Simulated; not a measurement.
## Geometry relaxation, with input and output: Ti15GeO24 (part 1 of 3)

Ti15GeO24 (defect cell, 40 atoms in the cell), computed with DFT PBE, scalar-relativistic, plane waves, PAW, spin-polarised.

The structure derives from a Materials Project entry. Figures and captions count atoms from 1; the log counts them from 0 in places.

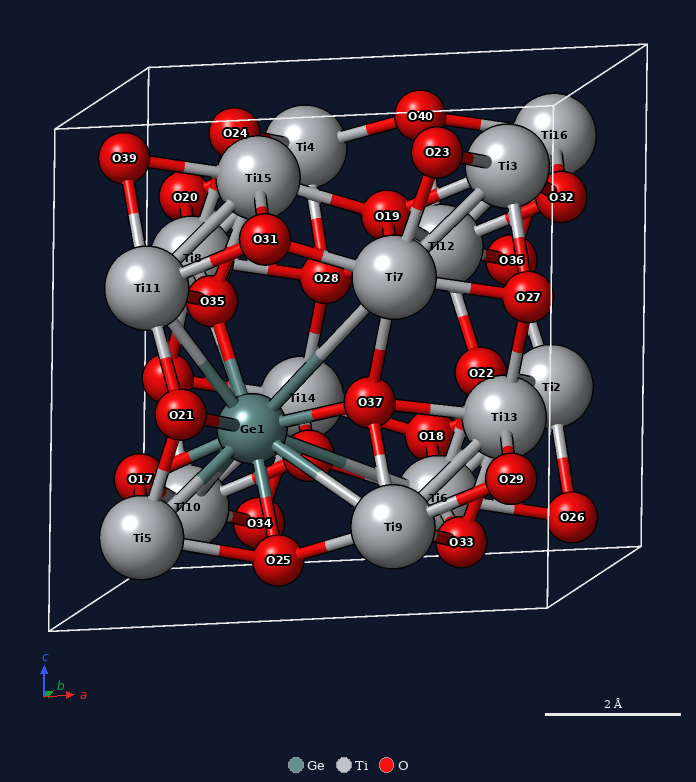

The starting structure (ball-and-stick view of the cell of the calculation, seen slightly off an axis; atoms are numbered from 1 in the order of the input).

### Summary

- outcome: converged
- electrons treated: 338
- free energy: −55459.8903 eV
- Fermi energy: 13.459 eV
- net moment of the cell: 0.73 μB
- integrated absolute moment: 1.03 μB
- final volume: 414.88 Å³
- largest force (length of the vector) at the end: 0.025 eV/Å
- hardware: 4 threads of Arm Neoverse N1, 98 GiB of memory available, shared host
- wall time: 46 min (CPU time 2.9 h)
- peak memory: 3 GiB

### Input file
```yaml
crystal:
  lattice:
    - [-5.106831, -2.94843, 4.592336]
    - [5.106831, -2.94843, 4.592336]
    - [0.0, 5.89686, 4.592336]
  atoms:
    - { symbol: Ge, position: [0.338384222, 0.3459726273, 0.3454632063], spin: 0.5 }
    - { symbol: Ti, position: [0.844537, 0.844537, 0.344537] }
    - { symbol: Ti, position: [0.844537, 0.344537, 0.844537] }
    - { symbol: Ti, position: [0.344537, 0.844537, 0.844537] }
    - { symbol: Ti, position: [0.1567740708, 0.1457631656, 0.1614804681] }
    - { symbol: Ti, position: [0.655463, 0.655463, 0.155463] }
    - { symbol: Ti, position: [0.655463, 0.155463, 0.655463] }
    - { symbol: Ti, position: [0.155463, 0.655463, 0.655463] }
    - { symbol: Ti, position: [0.6598520737, 0.1522150404, 0.158810593] }
    - { symbol: Ti, position: [0.1509186227, 0.659730503, 0.1602276991] }
    - { symbol: Ti, position: [0.1586082423, 0.1573821205, 0.6565648124] }
    - { symbol: Ti, position: [0.655463, 0.655463, 0.655463] }
    - { symbol: Ti, position: [0.844537, 0.344537, 0.344537] }
    - { symbol: Ti, position: [0.344537, 0.844537, 0.344537] }
    - { symbol: Ti, position: [0.344537, 0.344537, 0.844537] }
    - { symbol: Ti, position: [0.844537, 0.844537, 0.844537] }
    - { symbol: O, position: [0.1010923265, 0.418020607, 0.2467933552], spin: 0.5 }
    - { symbol: O, position: [0.592803, 0.907197, 0.25] }
    - { symbol: O, position: [0.592803, 0.407197, 0.75] }
    - { symbol: O, position: [0.092803, 0.907197, 0.75] }
    - { symbol: O, position: [0.2419055818, 0.0933739355, 0.4088071409], spin: 0.5 }
    - { symbol: O, position: [0.75, 0.592803, 0.407197] }
    - { symbol: O, position: [0.75, 0.092803, 0.907197] }
    - { symbol: O, position: [0.25, 0.592803, 0.907197] }
    - { symbol: O, position: [0.4115850803, 0.2529472362, 0.0910137143], spin: 0.5 }
    - { symbol: O, position: [0.907197, 0.75, 0.092803] }
    - { symbol: O, position: [0.907197, 0.25, 0.592803] }
    - { symbol: O, position: [0.407197, 0.75, 0.592803] }
    - { symbol: O, position: [0.907197, 0.092803, 0.25] }
    - { symbol: O, position: [0.4063648111, 0.5952195031, 0.2577239467], spin: 0.5 }
    - { symbol: O, position: [0.407197, 0.092803, 0.75] }
    - { symbol: O, position: [0.907197, 0.592803, 0.75] }
    - { symbol: O, position: [0.75, 0.407197, 0.092803] }
    - { symbol: O, position: [0.25, 0.907197, 0.092803] }
    - { symbol: O, position: [0.2438559661, 0.4053572205, 0.5964430092], spin: 0.5 }
    - { symbol: O, position: [0.75, 0.907197, 0.592803] }
    - { symbol: O, position: [0.591401551, 0.2534275693, 0.3973538146], spin: 0.5 }
    - { symbol: O, position: [0.092803, 0.75, 0.407197] }
    - { symbol: O, position: [0.092803, 0.25, 0.907197] }
    - { symbol: O, position: [0.592803, 0.75, 0.907197] }
magnetization:
  spin_polarized: true
basis:
  ecutwfc: 420
  fft_grid_basis: typed
kpoints:
  mp_grid: { grid: [3, 3, 3] }
hamiltonian:
  xc: pbe
  pseudopotentials: { kind: paw }
scf:
  occupations: { method: gaussian, width: 0.05 }
output:
  forces: true
  stress: false
  eigenvalues: false
  bader: false
  write_density: false
  volumetric_format: npy
  populations: true
relax:
  adjacent_minimum: "off"
  max_steps: 30
  f_tol: 0.05
```

Launched with:
```bash
dft run input.yaml --threads 4 --pin off --max-ram 10240MiB --backend cpu --events-out ev --progress --plain --runs-dir out
```

### Log
```
settings of this run that can trade accuracy for cost: output.eigenvalues: false. Do not mix this run's numbers with those of runs without the same settings; the input reference describes each key
Engine: dft, aarch64-unknown-linux-gnu
Pseudopotentials: kind: paw
Pseudopotential: Ge, paw, valence charge 14, recommended cutoff 420 eV (normal), Ge.paw
Pseudopotential: Ti, paw, valence charge 12, recommended cutoff 420 eV (normal), Ti.paw
Pseudopotential: O, paw, valence charge 6, recommended cutoff 420 eV (normal), O.paw
Functional definition: PBE
  parameter kappa = 0.804
  parameter beta = 0.06672455060314922
  exchange = pbe_x(kappa = kappa, mu = beta*pi^2/3)
  correlation = pbe_c(beta = beta)
Crystal: 40 atoms, lattice volume = 414.885 Å³
Basis set: ecut = 420 eV, 8121 PW (Γ), exchange–correlation on 100×100×100 points (8 copies of the dense FFT grid, shifted against one another)
Bands: 211, of which v1, the nominal top of the filled ones, is band 169 counted from 1 (168 counted from 0)
Symmetry: 1 space group operations
Space group: P1 (ITA 1), of the structure as read, at distance tolerance 7.5e-5 Å
Magnetic group: BNS 1.1 (UNI 1), of the structure as read, at distance tolerance 7.5e-5 Å
k-points: 14 of 27 (time reversal used)
Non-local potential: Ge, projectors of the file, l = 0: 2, l = 1: 2, l = 2: 3, l = 3: 1
Non-local potential: Ti, projectors of the file, l = 0: 3, l = 1: 2, l = 2: 3, l = 3: 1
Non-local potential: O, projectors of the file, l = 0: 2, l = 1: 2, l = 2: 1
PAW form: soft (Blöchl's): semilocal exchange-correlation on the pseudo side does not see the compensation charge
PAW one-centre angular grid: Ge, 590 points (default); XC on 64 Gauss nodes
PAW one-centre angular grid: Ti, 590 points (default); XC on 64 Gauss nodes
PAW one-centre angular grid: O, 110 points (default); XC on 64 Gauss nodes
Initial density: superposition of atomic densities (chi_scale 0.1, normalization cell, long waves kept (reshape's long-wave potential 0.10 eV rms))
Starting moments: Σ|m| = 3.5 μB on 7 of 40 sites
Initial wavefunctions: pseudopotential atomic-orbital guess
Functional: x = pbe(κ = 0.804, μ = 0.2195149727645171), c = pbe(β = 0.06672455060314922)
SCF iter   1: F=—  HF=-55459.640654 eV  |F-HF|=—  |Δ(HF+E_count)|=         —  Δρ=4.94e-2 (↑4.94e-2 ↓3.89e-2)  dr2=5.45e1  dr2_m=7.04e-1  M=0.380 μB ∫|m|=1.081 μB  β_m=0.30  ethr=3.10e-3  ⟨swp⟩=5.0  Hψ=21619  notcnv=0
Mixer restart at iter 1: flushing history
preconditioner: auto → Kerker (q_TF=auto, 2.637 Å⁻¹)  [metal: Δε(μ)=0.005 eV  Ē_g=9.966 eV  σ=0.050 eV  W_gap=0.06  n_scr=134 (ndim 8)  ℏωp=26.9 eV  f_vac=0.000  D(μ)=20.10/eV (n_scr^D=184)]
spin=Collinear: Kerker preconditioning applied to the charge; magnetization (m = ρ↑ − ρ↓) channel mixes plain (no charge-response kernel on spin).
SCF iter   2: F=—  HF=-55453.264554 eV  |F-HF|=—  |Δ(HF+E_count)|=    6.38e0  Δρ=2.91e-2 (↑2.91e-2 ↓2.54e-2)  dr2=2.00e1  dr2_m=4.76e-1  M=0.233 μB ∫|m|=0.752 μB  β_m=0.45  ethr=3.10e-3  ⟨swp⟩=2.0  Hψ=7411  notcnv=0  defer=810
SCF iter   3: F=—  HF=-55456.619999 eV  |F-HF|=—  |Δ(HF+E_count)|=    3.36e0  Δρ=2.54e-2 (↑2.28e-2 ↓2.54e-2)  dr2=1.91e1  dr2_m=1.41e-1  M=0.041 μB ∫|m|=0.388 μB  β_m=0.43  ethr=3.10e-3  ⟨swp⟩=2.0  Hψ=11064  notcnv=0  defer=840
SCF iter   4: F=—  HF=-55458.465132 eV  |F-HF|=—  |Δ(HF+E_count)|=    1.85e0  Δρ=1.34e-2 (↑1.13e-2 ↓1.34e-2)  dr2=3.68e0  dr2_m=4.39e-2  M=0.060 μB ∫|m|=0.249 μB  β_m=0.49  ethr=3.10e-3  ⟨swp⟩=2.0  Hψ=9766  notcnv=0  defer=870
SCF iter   5: F=—  HF=-55459.353385 eV  |F-HF|=—  |Δ(HF+E_count)|=   8.88e-1  Δρ=1.57e-2 (↑1.57e-2 ↓1.51e-2)  dr2=7.66e0  dr2_m=4.48e-3  M=0.046 μB ∫|m|=0.163 μB  β_m=0.39  ethr=1.09e-3  ⟨swp⟩=2.0  Hψ=8591  notcnv=0  defer=878
SCF iter   6: F=—  HF=-55458.996289 eV  |F-HF|=—  |Δ(HF+E_count)|=   3.57e-1  Δρ=5.77e-3 (↑5.77e-3 ↓5.62e-3)  dr2=8.01e-1  dr2_m=7.50e-4  M=0.049 μB ∫|m|=0.102 μB  β_m=0.44  ethr=1.09e-3  ⟨swp⟩=2.1  Hψ=6506  notcnv=0  defer=880
SCF iter   7: F=—  HF=-55459.001960 eV  |F-HF|=—  |Δ(HF+E_count)|=         —  Δρ=3.48e-3 (↑3.48e-3 ↓3.42e-3)  dr2=2.92e-1  dr2_m=5.40e-4  M=0.073 μB ∫|m|=0.106 μB  β_m=0.44  ethr=2.37e-4  ⟨swp⟩=2.1  Hψ=6477  notcnv=0  defer=892
Mixer restart at iter 7: flushing history
SCF iter   8: F=—  HF=-55459.048125 eV  |F-HF|=—  |Δ(HF+E_count)|=   4.62e-2  Δρ=2.75e-3 (↑2.75e-3 ↓2.74e-3)  dr2=2.09e-1  dr2_m=4.19e-4  M=0.102 μB ∫|m|=0.125 μB  β_m=0.42  ethr=8.63e-5  ⟨swp⟩=2.0  Hψ=6433  notcnv=0  defer=892
SCF iter   9: F=—  HF=-55459.057530 eV  |F-HF|=—  |Δ(HF+E_count)|=   9.41e-3  Δρ=1.75e-3 (↑1.75e-3 ↓1.59e-3)  dr2=8.23e-2  dr2_m=4.48e-4  M=0.122 μB ∫|m|=0.143 μB  β_m=0.57  ethr=6.20e-5  ⟨swp⟩=2.0  Hψ=6263  notcnv=0  defer=893
SCF iter  10: F=—  HF=-55459.080875 eV  |F-HF|=—  |Δ(HF+E_count)|=   2.33e-2  Δρ=2.30e-3 (↑1.92e-3 ↓2.30e-3)  dr2=1.46e-1  dr2_m=5.47e-4  M=0.197 μB ∫|m|=0.221 μB  β_m=0.42  ethr=2.44e-5  ⟨swp⟩=2.0  Hψ=6424  notcnv=0  defer=893
SCF iter  11: F=—  HF=-55459.080282 eV  |F-HF|=—  |Δ(HF+E_count)|=   5.93e-4  Δρ=8.50e-4 (↑8.50e-4 ↓6.95e-4)  dr2=1.08e-2  dr2_m=1.37e-3  M=0.260 μB ∫|m|=0.290 μB  β_m=0.59  ethr=2.44e-5  ⟨swp⟩=2.0  Hψ=6155  notcnv=0  defer=894
SCF iter  12: F=—  HF=-55459.085175 eV  |F-HF|=—  |Δ(HF+E_count)|=   4.89e-3  Δρ=1.23e-3 (↑8.29e-4 ↓1.23e-3)  dr2=1.38e-2  dr2_m=2.41e-3  M=0.389 μB ∫|m|=0.436 μB  β_m=0.59  ethr=3.19e-6  ⟨swp⟩=2.0  Hψ=8625  notcnv=0  defer=893
SCF iter  13: F=—  HF=-55459.088351 eV  |F-HF|=—  |Δ(HF+E_count)|=   3.18e-3  Δρ=1.30e-3 (↑1.30e-3 ↓8.68e-4)  dr2=3.71e-3  dr2_m=4.19e-3  M=0.512 μB ∫|m|=0.582 μB  β_m=0.79  ethr=3.19e-6  ⟨swp⟩=2.0  Hψ=9632  notcnv=0  defer=893
SCF iter  14: F=—  HF=-55459.092327 eV  |F-HF|=—  |Δ(HF+E_count)|=   3.98e-3  Δρ=1.45e-3 (↑1.45e-3 ↓8.95e-4)  dr2=5.78e-3  dr2_m=4.80e-3  M=0.607 μB ∫|m|=0.703 μB  β_m=0.79  ethr=1.10e-6  ⟨swp⟩=2.0  Hψ=10596  notcnv=0  defer=893
SCF iter  15: F=—  HF=-55459.095446 eV  |F-HF|=—  |Δ(HF+E_count)|=   3.12e-3  Δρ=1.44e-3 (↑1.44e-3 ↓7.70e-4)  dr2=5.81e-3  dr2_m=4.37e-3  M=0.667 μB ∫|m|=0.787 μB  β_m=0.19  ethr=1.10e-6  ⟨swp⟩=2.0  Hψ=9702  notcnv=0  defer=893
SCF iter  16: F=—  HF=-55459.102014 eV  |F-HF|=—  |Δ(HF+E_count)|=         —  Δρ=1.62e-3 (↑1.62e-3 ↓1.36e-3)  dr2=8.91e-4  dr2_m=8.36e-3  M=0.741 μB ∫|m|=0.924 μB  β_m=0.90  ethr=1.10e-6  ⟨swp⟩=2.0  Hψ=10513  notcnv=0  defer=893
Mixer restart at iter 16: flushing history
SCF iter  17: F=—  HF=-55459.102218 eV  |F-HF|=—  |Δ(HF+E_count)|=   2.04e-4  Δρ=7.18e-4 (↑7.18e-4 ↓6.24e-4)  dr2=3.57e-4  dr2_m=1.67e-3  M=0.762 μB ∫|m|=0.998 μB  β_m=0.95  ethr=2.64e-7  ⟨swp⟩=2.0  Hψ=10585  notcnv=0  defer=893
SCF iter  18: F=—  HF=-55459.102407 eV  |F-HF|=—  |Δ(HF+E_count)|=   1.89e-4  Δρ=1.81e-4 (↑1.81e-4 ↓1.70e-4)  dr2=4.66e-5  dr2_m=1.07e-4  M=0.771 μB ∫|m|=1.049 μB  β_m=0.97  ethr=1.05e-7  ⟨swp⟩=2.1  Hψ=10543  notcnv=0  defer=893
SCF iter  19: F=—  HF=-55459.102404 eV  |F-HF|=—  |Δ(HF+E_count)|=   2.63e-6  Δρ=6.39e-5 (↑6.39e-5 ↓4.43e-5)  dr2=5.35e-5  dr2_m=2.66e-6  M=0.772 μB ∫|m|=1.062 μB  β_m=0.95  ethr=1.38e-8  ⟨swp⟩=2.0  Hψ=10646  notcnv=0  defer=893
SCF iter  20: F=—  HF=-55459.102403 eV  |F-HF|=—  |Δ(HF+E_count)|=   1.55e-6  Δρ=2.14e-5 (↑2.14e-5 ↓1.50e-5)  dr2=8.48e-6  dr2_m=5.79e-7  M=0.772 μB ∫|m|=1.064 μB  β_m=0.98  ethr=1.38e-8  ⟨swp⟩=2.0  Hψ=10450  notcnv=0  defer=893
SCF iter  21: F=—  HF=-55459.102403 eV  |F-HF|=—  |Δ(HF+E_count)|=   4.33e-7  Δρ=3.27e-5 (↑3.27e-5 ↓1.21e-5)  dr2=1.08e-5  dr2_m=8.97e-7  M=0.772 μB ∫|m|=1.065 μB  β_m=0.89  ethr=2.51e-9  ⟨swp⟩=2.0  Hψ=10085  notcnv=0  defer=893
SCF iter  22: F=—  HF=-55459.102404 eV  |F-HF|=—  |Δ(HF+E_count)|=   9.11e-7  Δρ=2.35e-5 (↑2.35e-5 ↓6.28e-6)  dr2=6.96e-6  dr2_m=5.22e-7  M=0.772 μB ∫|m|=1.065 μB  β_m=0.95  ethr=2.51e-9  ⟨swp⟩=2.0  Hψ=10212  notcnv=0  defer=890
SCF iter  23: F=-55459.102403 eV  HF=-55459.102404 eV  |F-HF|=8.06e-7  |Δ(HF+E_count)|=   4.08e-7  Δρ=6.54e-6 (↑6.54e-6 ↓4.14e-6)  dr2=9.84e-7  dr2_m=2.05e-8  M=0.772 μB ∫|m|=1.065 μB  ethr=2.06e-9  ⟨swp⟩=1.0  Hψ=12558  notcnv=0
SCF 1 converged in 23 iterations: F = -55459.102403 eV  dr2 = 9.84e-7
  greatest PAW one-centre occupation: 0.999 electrons in one spin orbital (limit 2), on the Ge atom at site 0 (counted from 0), in its partial waves of l = 2
relax step   1: F+E_penalty+E_count = -55459.10240275 eV  Δ(F+E_penalty+E_count) = +0.000e0 eV  max|allowed force component| = 1.989e0 eV/Å  Δτ_max = 0.0000 Å  (23 SCF iters, dr2 threshold 6.25e-5 eV, accepted)
Initial density: handed on by an earlier stage of this run
Starting moments: Σ|m| = 3.5 μB on 7 of 40 sites; this step starts from the density that it was given
Initial wavefunctions: those handed on with the density
iter 1 solved again at ethr=7.25e-5 eV; its pass at ethr=3.10e-3 eV (dr2=2.45e-1 eV) is discarded
```
